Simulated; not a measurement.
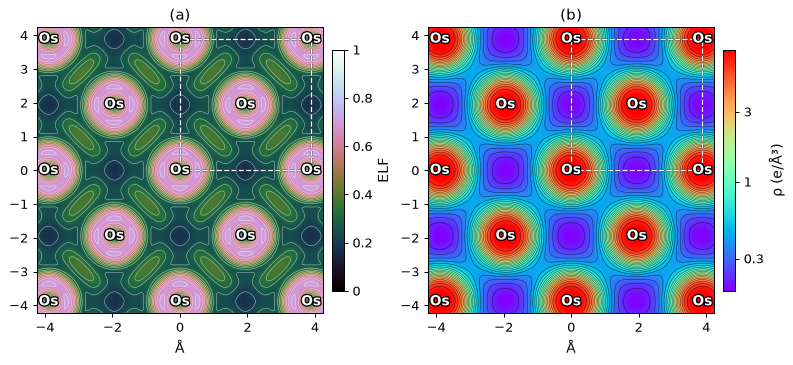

The picture shows: Os. (a) ELF; (b) valence electron density on the (100) plane of the conventional cell.

Space group Fm-3m; computed pressure about −17 GPa in this cell; spin-polarised.

Theory: DFT, r2SCAN, PAW with the program's default frozen-core files, scalar-relativistic.

The density is the valence pseudo-density of a PAW calculation; it isn't the true density close to the nuclei.

### What do the fields say about this system?

Atoms in the plane: Os. Os–Os (2.75 Å): ρ at the midpoint is about 0.43 e/Å³; the ELF is about 0.40 at the midpoint. Between the atoms the lowest density in this plane is 0.18 e/Å³. The features right at Os lie inside the PAW spheres, where the map follows smoothed inner orbitals and isn't to be read closely.

Time and hardware: the run behind this took 19 s on one thread of Arm Neoverse V1, with a peak memory of 0.38 GiB. The host was shared, so the time is rough. The program was a development build.
